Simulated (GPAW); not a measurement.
# Cost against accuracy in the optics of NaCl

Settings are changed, step by step, from a base run on NaCl. The cell comes from an older database entry, whose edges can differ from later determinations, mostly by under a per cent.

Calculated with GPAW 26.7.0; DFT, PBE, plane-wave PAW (GPAW data sets), scalar-relativistic, RPA, optical limit.

The database entry behind the starting cell differs from later determinations by our own check (an axis about 0.4 % short against later determinations), so it need not match the best structure at ambient conditions.

### Step 1. The structure

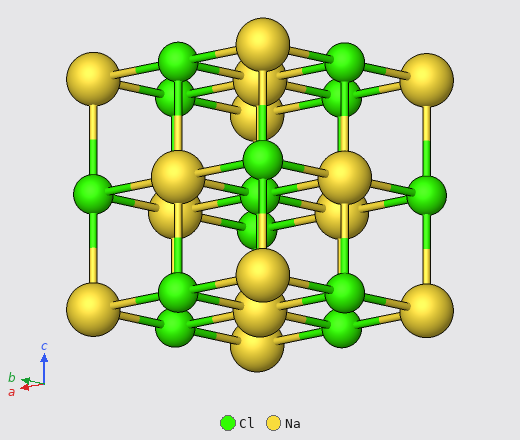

The cell as given, from a free direction (chlorine green, sodium yellow). This picture shows the conventional cell, with its axes. Some periodic images of atoms are drawn too.

Structure file:

```cif
data_structure
_symmetry_space_group_name_H-M 'Fm-3m'
_symmetry_Int_Tables_number 225
_cell_length_a 5.6200
_cell_length_b 5.6200
_cell_length_c 5.6200
_cell_angle_alpha 90.000
_cell_angle_beta 90.000
_cell_angle_gamma 90.000
_cell_volume 177.50
loop_
_atom_site_label
_atom_site_type_symbol
_atom_site_symmetry_multiplicity
_atom_site_Wyckoff_symbol
_atom_site_fract_x
_atom_site_fract_y
_atom_site_fract_z
_atom_site_occupancy
Cl1 Cl 4 b 0.50000 0.00000 0.00000 1
Na1 Na 4 a 0.00000 0.00000 0.00000 1
```

### Step 2. Bands for the response

The response needs many more empty bands than the density does.

This step: DFT, PBE, plane-wave PAW (GPAW data sets), scalar-relativistic, bands at fixed density (GPAW 26.7.0).

nscf.py reads:

```python
from ase.dft.bandgap import bandgap
from gpaw import GPAW, FermiDirac

calc = GPAW('gs.gpw').fixed_density(kpts={'size': (11, 11, 11), 'gamma': True}, nbands=47, convergence={'bands': 41},
                                    occupations=FermiDirac(0.001), txt='nscf.txt')
print('gap (eV)', bandgap(calc, output=None)[0])
print('direct gap (eV)', bandgap(calc, direct=True, output=None)[0])
print('top band over the Fermi level (eV)', min(calc.get_eigenvalues(kpt=k)[40] for k in range(len(calc.get_ibz_k_points()))) - calc.get_fermi_level())
calc.write('full.gpw', mode='all')
```

The run is started by

```console
$ OMP_NUM_THREADS=1 python nscf.py
```

Numbers of over 12 decimals in the logs are rounded to 6 here.

Log:

```text
Diagonalizing LCAO Hamiltonian
Converting LCAO to pw mode
convergence criteria:
- Maximum integral of absolute [eigenst]ate change: 4e-08 eV^2 / valence electron
maximum number of iterations: 150

SCF iterations
|iter     |      energy | eigst |  dens |
|iter:   1||             | +3.87 |       |
|iter:   2||             | +2.54 |       |
|iter:   3||             | +1.50 |       |
[...]
|iter:  13||             | -6.58 |       |
|iter:  14||             | -7.16 |       |
|iter:  15||             | -7.63c|       |
SCF steps: 15
  __  _  _
 | _ |_)|_||  |
 |__||  | ||/\| - 26.7.0

Versions:
  Python: 3.12.14
  ASE:    3.29.0
  Numpy:  2.5.5
  Scipy:  1.18.1
  Libxc:  7.0.0

Input parameters:
  mode=PW(ecut=500.0),
  convergence={'bands': 41},
  gpts=array([21, 21, 21]),
  kpts=MonkhorstPack(size=(11, 11, 11), gamma=True),
  maxiter=150,
  nbands=47,
  occupations=Occupations(name='fermi-dirac', width=0.001, fixmagmom=False),
  parallel={},
  xc=XC(name='PBE')

--- standard output ---
gap (eV) 5.158247
direct gap (eV) 5.158247
top band over the Fermi level (eV) 42.600039
```

Elapsed: 88 s, on 1 thread of Arm Neoverse V1, shared host; peak memory 0.2 GiB.

This step gave:

```
gap on the k-mesh      : 5.158 eV
direct gap on the mesh : 5.158 eV
```

### Step 3. Dielectric function, RPA

Transitions between filled and empty bands, summed over the zone, give the optical response, so mesh, band count and broadening shape it.

The induced potential is part of this response.

This step: DFT, PBE, plane-wave PAW (GPAW data sets), scalar-relativistic, RPA, optical limit (GPAW 26.7.0).

df.py reads:

```python
from gpaw.response.df import DielectricFunction

df = DielectricFunction('full.gpw', frequencies={'type': 'nonlinear', 'domega0': 0.03, 'omega2': 8},
                        ecut=50,
                        eta=0.15,
                        nbands=41,
                        txt='df.txt')
for direction in ['x']:
    df.get_dielectric_function(xc='RPA', direction=direction, filename=f'df_{direction}.csv')
```

The run is started by

```console
$ OMP_NUM_THREADS=1 python df.py
```

Log:

```text
Using integrator: PointIntegrator
NonLinearFrequencyDescriptor(from 0.000 to 69.002 eV, 504 points)
Nonperiodic BCs:  [False False False]
Using integrator: PointIntegrator
NonLinearFrequencyDescriptor(from 0.000 to 69.002 eV, 504 points)
Nonperiodic BCs:  [False False False]

Calculating chi0 body with:
    Ground state adapter containing:
    Number of spins: 1
    Number of kpoints: 1331
    Number of irreducible kpoints: 56
    Number of completely occupied states: 7
    Number of partially occupied states: 7

    Linear response parametrization:
    q_c: [0.0, 0.0, 0.0]
[...]
Calculating chi0 optical extensions with:
    Ground state adapter containing:
    Number of spins: 1
    Number of kpoints: 1331
    Number of irreducible kpoints: 56
    Number of completely occupied states: 7
    Number of partially occupied states: 7

    Linear response parametrization:
    Number of frequency points: 504
    Planewave cutoff: 50.0
    Number of bands: 41
    Number of planewaves: 27
    Broadening (eta): 0.15
Integrating chi0 head and wings.

Symmetries of q_c:
    Direct symmetries (Uq -> q): 48
    Indirect symmetries (TUq -> q): 0
In total 48 allowed symmetries.

56 groups of equivalent kpoints. 95.792637% reduction.

Integral kind: spectral function wings
```

Wall time 10 s (1 thread); peak memory 0.21 GiB.

Read-outs, printed or worked out from the files:

```
electronic dielectric constant ε∞, mean over x, y and z (by symmetry where fewer were run) : 2.327
main peak of Im epsilon, first axis                                                        : 8.844 eV
```

The Im ε, E ∥ x has structure finer than the step of the table below, so its rows give means over 1 eV, whole bins alone (the curve runs from 0 to 14.0 eV). Peaks (eV: height): 8.8: 2.95, 11.5: 2.39.

Values under the direct gap are tails of Lorentzian lines. Im ε, E ∥ x against photon energy; means over each step:

```
photon energy (eV)  Im ε, E ∥ x
                 1      0.00449
                 2      0.00996
                 3       0.0182
                 4       0.0357
                 5        0.180
                 6        0.682
                 7         1.24
                 8         2.33
                 9         2.41
                10         1.72
                11         2.09
                12         2.07
                13         1.49
```

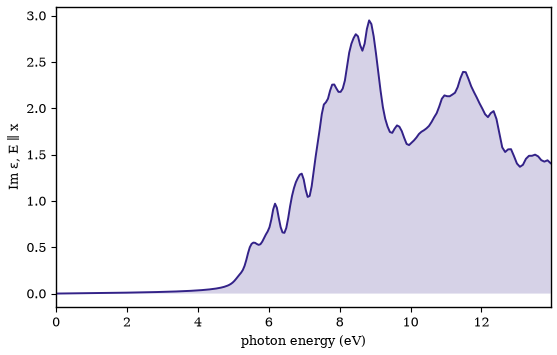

Im ε, E ∥ x, plotted against photon energy.

### Step 4. Scissors of 0.4 eV

The gap is opened by hand; the transitions move up and the static response falls.

df.py, as its differences from that of step 3:

```diff
@@ -6,2 +6,3 @@
                         nbands=41,
+                        eshift=0.4,
                         txt='df.txt')
```

The run is started by

```console
$ OMP_NUM_THREADS=1 python df.py
```

Log:

```text
Using integrator: PointIntegrator
NonLinearFrequencyDescriptor(from 0.000 to 69.002 eV, 504 points)
Nonperiodic BCs:  [False False False]
Using integrator: PointIntegrator
NonLinearFrequencyDescriptor(from 0.000 to 69.002 eV, 504 points)
Nonperiodic BCs:  [False False False]

Calculating chi0 body with:
    Ground state adapter containing:
    Number of spins: 1
    Number of kpoints: 1331
    Number of irreducible kpoints: 56
    Number of completely occupied states: 7
    Number of partially occupied states: 7

    Linear response parametrization:
    q_c: [0.0, 0.0, 0.0]
[...]
Calculating chi0 optical extensions with:
    Ground state adapter containing:
    Number of spins: 1
    Number of kpoints: 1331
    Number of irreducible kpoints: 56
    Number of completely occupied states: 7
    Number of partially occupied states: 7

    Linear response parametrization:
    Number of frequency points: 504
    Planewave cutoff: 50.0
    Number of bands: 41
    Number of planewaves: 27
    Broadening (eta): 0.15
Integrating chi0 head and wings.

Symmetries of q_c:
    Direct symmetries (Uq -> q): 48
    Indirect symmetries (TUq -> q): 0
In total 48 allowed symmetries.

56 groups of equivalent kpoints. 95.792637% reduction.

Integral kind: spectral function wings
```

Elapsed: 10 s, on 1 thread; peak memory 0.21 GiB.

This step gave:

```
electronic dielectric constant ε∞, mean over x, y and z (by symmetry where fewer were run) : 2.281
main peak of Im epsilon, first axis                                                        : 9.243 eV
```

The Im ε has structure finer than the step of the table below, so its rows give means over 1 eV, whole bins alone (the curve runs from 0 to 14.0 eV). Peaks (eV: height): base run 8.8: 2.95, 11.5: 2.39; scissors of 0.4 eV 9.2: 2.95, 11.9: 2.40.

The runs together. The Im ε by photon energy; means over each step:

| photon energy (eV) | base run | scissors of 0.4 eV |
| --- | --- | --- |
| 1 | 0.00449 | 0.00389 |
| 2 | 0.00996 | 0.00851 |
| 3 | 0.0182 | 0.0151 |
| 4 | 0.0357 | 0.0271 |
| 5 | 0.180 | 0.0721 |
| 6 | 0.682 | 0.490 |
| 7 | 1.24 | 0.987 |
| 8 | 2.33 | 1.87 |
| 9 | 2.41 | 2.68 |
| 10 | 1.72 | 1.80 |
| 11 | 2.09 | 1.90 |
| 12 | 2.07 | 2.20 |
| 13 | 1.49 | 1.68 |

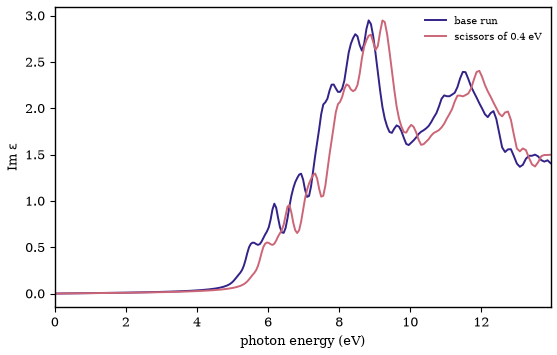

Im ε, plotted against photon energy.

ε∞ goes from 2.33 to 2.28 and the main peak goes from 8.84 to 9.24 eV, at about the same cost with the bands' step included (this step alone took 10 s, against 10 s).

### Step 5. Scissors of 0.8 eV

A scissors shift moves all empty bands up rigidly, as a cheap stand-in for the quasiparticle correction.

df.py, as its differences from that of step 4:

```diff
@@ -6,3 +6,3 @@
                         nbands=41,
-                        eshift=0.4,
+                        eshift=0.8,
                         txt='df.txt')
```

The run is started by

```console
$ OMP_NUM_THREADS=1 python df.py
```

Log:

```text
Using integrator: PointIntegrator
NonLinearFrequencyDescriptor(from 0.000 to 69.002 eV, 504 points)
Nonperiodic BCs:  [False False False]
Using integrator: PointIntegrator
NonLinearFrequencyDescriptor(from 0.000 to 69.002 eV, 504 points)
Nonperiodic BCs:  [False False False]

Calculating chi0 body with:
    Ground state adapter containing:
    Number of spins: 1
    Number of kpoints: 1331
    Number of irreducible kpoints: 56
    Number of completely occupied states: 7
    Number of partially occupied states: 7

    Linear response parametrization:
    q_c: [0.0, 0.0, 0.0]
[...]
Calculating chi0 optical extensions with:
    Ground state adapter containing:
    Number of spins: 1
    Number of kpoints: 1331
    Number of irreducible kpoints: 56
    Number of completely occupied states: 7
    Number of partially occupied states: 7

    Linear response parametrization:
    Number of frequency points: 504
    Planewave cutoff: 50.0
    Number of bands: 41
    Number of planewaves: 27
    Broadening (eta): 0.15
Integrating chi0 head and wings.

Symmetries of q_c:
    Direct symmetries (Uq -> q): 48
    Indirect symmetries (TUq -> q): 0
In total 48 allowed symmetries.

56 groups of equivalent kpoints. 95.792637% reduction.

Integral kind: spectral function wings
```

The job ended after 10 s (1 thread; peak memory 0.21 GiB).

Numbers from this step:

| Property | Result |
| --- | --- |
| electronic dielectric constant ε∞, mean over x, y and z (by symmetry where fewer were run) | 2.238 |
| main peak of Im epsilon, first axis | 9.643 eV |

The Im ε has structure finer than the step of the table below, so its rows give means over 1 eV, whole bins alone (the curve runs from 0 to 14.0 eV). Peaks (eV: height): base run 8.8: 2.95, 11.5: 2.39; scissors of 0.8 eV 9.6: 2.95, 12.3: 2.41.

The runs together. Table of Im ε by photon energy; means over each step:

```csv
photon energy (eV),base run,scissors of 0.8 eV
1,0.00449,0.00340
2,0.00996,0.00735
3,0.0182,0.0128
4,0.0357,0.0217
5,0.180,0.0435
6,0.682,0.277
7,1.24,0.761
8,2.33,1.47
9,2.41,2.46
10,1.72,2.23
11,2.09,1.74
12,2.07,2.20
13,1.49,1.93
```

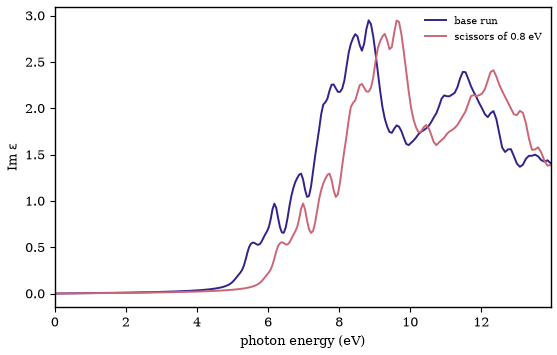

Im ε, plotted against photon energy.

ε∞ goes from 2.33 to 2.24 and the main peak goes from 8.84 to 9.64 eV, at about the same cost with the bands' step included (this step alone took 10 s, against 10 s).

### Step 6. Scissors of 1.2 eV

df.py, as its differences from that of step 5:

```diff
@@ -6,3 +6,3 @@
                         nbands=41,
-                        eshift=0.8,
+                        eshift=1.2,
                         txt='df.txt')
```

The run is started by

```console
$ OMP_NUM_THREADS=1 python df.py
```

Log:

```text
Using integrator: PointIntegrator
NonLinearFrequencyDescriptor(from 0.000 to 69.002 eV, 504 points)
Nonperiodic BCs:  [False False False]
Using integrator: PointIntegrator
NonLinearFrequencyDescriptor(from 0.000 to 69.002 eV, 504 points)
Nonperiodic BCs:  [False False False]

Calculating chi0 body with:
    Ground state adapter containing:
    Number of spins: 1
    Number of kpoints: 1331
    Number of irreducible kpoints: 56
    Number of completely occupied states: 7
    Number of partially occupied states: 7

    Linear response parametrization:
    q_c: [0.0, 0.0, 0.0]
[...]
Calculating chi0 optical extensions with:
    Ground state adapter containing:
    Number of spins: 1
    Number of kpoints: 1331
    Number of irreducible kpoints: 56
    Number of completely occupied states: 7
    Number of partially occupied states: 7

    Linear response parametrization:
    Number of frequency points: 504
    Planewave cutoff: 50.0
    Number of bands: 41
    Number of planewaves: 27
    Broadening (eta): 0.15
Integrating chi0 head and wings.

Symmetries of q_c:
    Direct symmetries (Uq -> q): 48
    Indirect symmetries (TUq -> q): 0
In total 48 allowed symmetries.

56 groups of equivalent kpoints. 95.792637% reduction.

Integral kind: spectral function wings
```

Elapsed: 9.9 s, on 1 thread; peak memory 0.21 GiB.

This step gave:

```
electronic dielectric constant ε∞, mean over x, y and z (by symmetry where fewer were run) : 2.198
main peak of Im epsilon, first axis                                                        : 10.04 eV
```

The Im ε has structure finer than the step of the table below, so its rows give means over 1 eV, whole bins alone (the curve runs from 0 to 14.0 eV). Peaks (eV: height): base run 8.8: 2.95, 11.5: 2.39; scissors of 1.2 eV 10.0: 2.95, 12.8: 2.41.

The runs together. Table of Im ε by photon energy; means over each step:

```csv
photon energy (eV),base run,scissors of 1.2 eV
1,0.00449,0.00299
2,0.00996,0.00641
3,0.0182,0.0109
4,0.0357,0.0179
5,0.180,0.0320
6,0.682,0.109
7,1.24,0.626
8,2.33,1.04
9,2.41,2.12
10,1.72,2.61
11,2.09,1.73
12,2.07,1.99
13,1.49,2.17
```

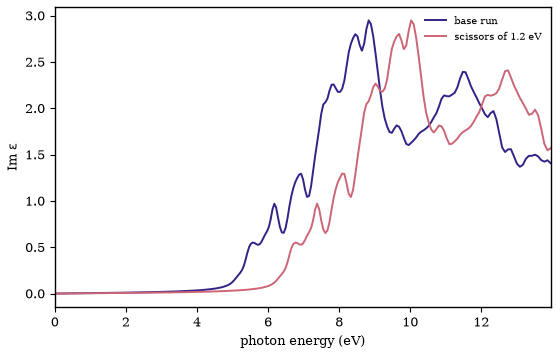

Im ε, plotted against photon energy.

ε∞ goes from 2.33 to 2.20 and the main peak goes from 8.84 to 10.0 eV, at about the same cost with the bands' step included (this step alone took 9.9 s, against 10 s).

### Step 7. Scissors of 1.6 eV

df.py, as its differences from that of step 6:

```diff
@@ -6,3 +6,3 @@
                         nbands=41,
-                        eshift=1.2,
+                        eshift=1.6,
                         txt='df.txt')
```

The run is started by

```console
$ OMP_NUM_THREADS=1 python df.py
```

Log:

```text
Using integrator: PointIntegrator
NonLinearFrequencyDescriptor(from 0.000 to 69.002 eV, 504 points)
Nonperiodic BCs:  [False False False]
Using integrator: PointIntegrator
NonLinearFrequencyDescriptor(from 0.000 to 69.002 eV, 504 points)
Nonperiodic BCs:  [False False False]

Calculating chi0 body with:
    Ground state adapter containing:
    Number of spins: 1
    Number of kpoints: 1331
    Number of irreducible kpoints: 56
    Number of completely occupied states: 7
    Number of partially occupied states: 7

    Linear response parametrization:
    q_c: [0.0, 0.0, 0.0]
[...]
Calculating chi0 optical extensions with:
    Ground state adapter containing:
    Number of spins: 1
    Number of kpoints: 1331
    Number of irreducible kpoints: 56
    Number of completely occupied states: 7
    Number of partially occupied states: 7

    Linear response parametrization:
    Number of frequency points: 504
    Planewave cutoff: 50.0
    Number of bands: 41
    Number of planewaves: 27
    Broadening (eta): 0.15
Integrating chi0 head and wings.

Symmetries of q_c:
    Direct symmetries (Uq -> q): 48
    Indirect symmetries (TUq -> q): 0
In total 48 allowed symmetries.

56 groups of equivalent kpoints. 95.792637% reduction.

Integral kind: spectral function wings
```

Wall time 10 s (1 thread); peak memory 0.21 GiB.

Read-outs, printed or worked out from the files:

- electronic dielectric constant ε∞, mean over x, y and z (by symmetry where fewer were run): 2.161
- main peak of Im epsilon, first axis: 10.44 eV

[end of part 1 of 2]

[Machine, clock and banner lines and Python warnings are left out of the logs.]

[Logs are printed without paths, hosts, clocks, repeated set-up lines and the standing remarks that a program may print on its own settings, such as how far it seeks lower states.]

[Hosts, paths, dates, database ids (printed as entryN), source tags and the programs' standing remarks are cut or masked in the printed files.]
